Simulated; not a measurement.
**Geometry relaxation, with input and output: H2O**

H2O, computed with RKS PBE0-D4/def2-TZVP.

Figures and captions count atoms from 1; the log counts them from 0 in places.

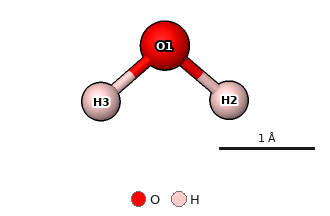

*The starting structure (ball-and-stick view, seen at a tilt; atoms are numbered from 1 in the order of the input).*

## Input
```yaml
crystal:
  periodic: [false, false, false]
  atoms:
    - {symbol: O, position_ang: [-0.067794, 0.297674, -1.502942]}
    - {symbol: H, position_ang: [-0.656114, -0.402802, -1.210831]}
    - {symbol: H, position_ang: [0.256032, 0.016696, -2.361175]}
basis:
  gaussian: {orbitals: def2-TZVP}
hamiltonian: {xc: pbe0, dispersion: d4}
relax: {f_tol: 0.005, max_steps: 200}
```

Hardware: 4 threads of Arm Neoverse V2, 23 GiB of memory available, shared host.

Launched with:
```bash
dft run in.yaml --threads 4 --pin off --events-out ev --progress --plain --max-ram 9574MiB
```

## Output
```
Functional definition: PBE0
  name "PBE0"
  cite "Adamo & Barone, J. Chem. Phys. 110, 6158 (1999) doi:10.1063/1.478522"
  cite "Perdew, Burke & Ernzerhof, Phys. Rev. Lett. 77, 3865 (1996) doi:10.1103/PhysRevLett.77.3865"
  parent pbe
  parameter a = 0.25
  parameter kappa = 0.804
  parameter beta = 0.06672455060314922
  exchange = (1 - a)*pbe_x(kappa = kappa, mu = beta*pi^2/3) + a*exact_x
  correlation = pbe_c(beta = beta)
239 factors; their error is unknown
mean field evaluation 1: about -2074.4191 eV, gradient 5.0e1 eV
mean field evaluation 2: about -2069.6262 eV, gradient 7.2e1 eV
mean field evaluation 4: about -2078.3293 eV, gradient 1.6e-1 eV
mean field evaluation 8: about -2078.3329 eV, gradient 2.6e-1 eV
mean field -2078.33298922 eV, -76.3773286093 hartree, gradient 1.3e-5 eV, S^2 0.000000; 0 other end points of the search recorded, 0 dependent functions left out
the calculation of the forces begins
reference -2078.33300322 eV, -76.3773291236 hartree; 5, 5 occupied and 38, 38 virtual orbitals, 239 factors
relax step   1: F+E_penalty+E_count = -2078.33724384 eV  Δ(F+E_penalty+E_count) = +0.000e0 eV  max|allowed force component| = 3.682e-2 eV/Å  Δτ_max = 0.0000 Å  (23 SCF iters, accepted)
these checks for a lower state are left out or cut short: starts, cluster_reference, orbital_swaps, neighbouring_geometries, increment
239 factors; their error is unknown
mean field evaluation 16: about -2078.3294 eV, gradient 2.7e-1 eV
mean field -2078.33305605 eV, -76.3773310652 hartree, gradient 1.2e-5 eV, S^2 0.000000; 0 other end points of the search recorded, 0 dependent functions left out
the calculation of the forces begins
reference -2078.33307005 eV, -76.3773315796 hartree; 5, 5 occupied and 38, 38 virtual orbitals, 239 factors
relax step   2: F+E_penalty+E_count = -2078.33731056 eV  Δ(F+E_penalty+E_count) = -6.672e-5 eV  max|allowed force component| = 1.639e-2 eV/Å  Δτ_max = 0.0011 Å  (27 SCF iters, accepted)
these checks for a lower state are left out or cut short: starts, cluster_reference, orbital_swaps, neighbouring_geometries, increment
239 factors; their error is unknown
mean field -2078.33307677 eV, -76.3773318265 hartree, gradient 1.2e-5 eV, S^2 0.000000; 0 other end points of the search recorded, 0 dependent functions left out
the calculation of the forces begins
reference -2078.33309077 eV, -76.3773323411 hartree; 5, 5 occupied and 38, 38 virtual orbitals, 239 factors
relax step   3: F+E_penalty+E_count = -2078.33733234 eV  Δ(F+E_penalty+E_count) = -2.178e-5 eV  max|allowed force component| = 4.423e-3 eV/Å  Δτ_max = 0.0009 Å  (27 SCF iters, accepted)
239 factors; their error is unknown
mean field evaluation 32: about -2078.3294 eV, gradient 2.5e-1 eV
```

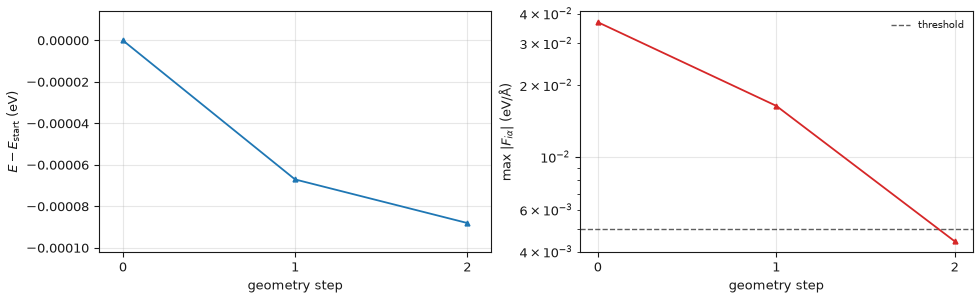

*Progress of the relaxation, step by step (the first geometry is step 0 here and step 1 in the log).*

Over 2 geometry steps the energy falls by next to nothing (0.0 eV). The largest force component goes from 0.037 to 0.0044 eV/Å. No atom moves by more than 0.005 Å after the best rigid fit.

```
mean field -2078.33307677 eV, -76.3773318265 hartree, gradient 1.2e-5 eV, S^2 0.000000; 1 other end points of the search recorded, 0 dependent functions left out
the calculation of the forces begins
reference -2078.33309077 eV, -76.3773323411 hartree; 5, 5 occupied and 38, 38 virtual orbitals, 239 factors
Total energy: -2078.33734634 eV, -76.3774887303 hartree
Atom 0 at    -0.067704     0.298659    -1.502068 Å, force     0.002268     0.004423     0.000677 eV/Å
Atom 1 at    -0.655037    -0.402684    -1.212584 Å, force    -0.002088    -0.003233     0.000255 eV/Å
Atom 2 at     0.254866     0.015593    -2.360297 Å, force    -0.000180    -0.001190    -0.000931 eV/Å
Dipole moment:    -0.097640    -0.363017    -0.209728 e Å
```

## Trajectory as extended XYZ (Å, eV, eV/Å), 3 frames, from step=1 to step=3
```
3
Properties=species:S:1:pos:R:3:forces:R:3 step=1 energy=-2078.33724
O    -0.0678    0.2977   -1.5029   -0.0196   0.0026   0.0368
H    -0.6561   -0.4028   -1.2108    0.0329   0.0203  -0.0361
H     0.2560    0.0167   -2.3612   -0.0133  -0.0228  -0.0007
3
Properties=species:S:1:pos:R:3:forces:R:3 step=2 energy=-2078.33731
O    -0.0678    0.2980   -1.5025   -0.0001   0.0155   0.0164
H    -0.6555   -0.4026   -1.2118    0.0063  -0.0026  -0.0137
H     0.2554    0.0162   -2.3607   -0.0062  -0.0129  -0.0027
3
Properties=species:S:1:pos:R:3:forces:R:3 step=3 energy=-2078.33733
O    -0.0677    0.2987   -1.5021    0.0023   0.0044   0.0007
H    -0.6550   -0.4027   -1.2126   -0.0021  -0.0032   0.0003
H     0.2549    0.0156   -2.3603   -0.0002  -0.0012  -0.0009
```

## Results in brief

| quantity | value |
| --- | --- |
| outcome | converged |
| total energy | −2078.3373 eV |
| mean-field energy | −2078.3331 eV |
| dispersion energy | −0.0043 eV |
| SCF solution under orbital rotations | stable |
| largest force (length of the vector) at the end | 0.005 eV/Å |
| dipole moment | 2.07 D |
| peak memory | 0.41 GiB |

Timing: the PBE0-D4/def2-TZVP relaxation behind this (3 atoms in its input) took 0.45 s (wall time) on 4 threads of Arm Neoverse V2. The machine was shared with other jobs. The program was a development build.
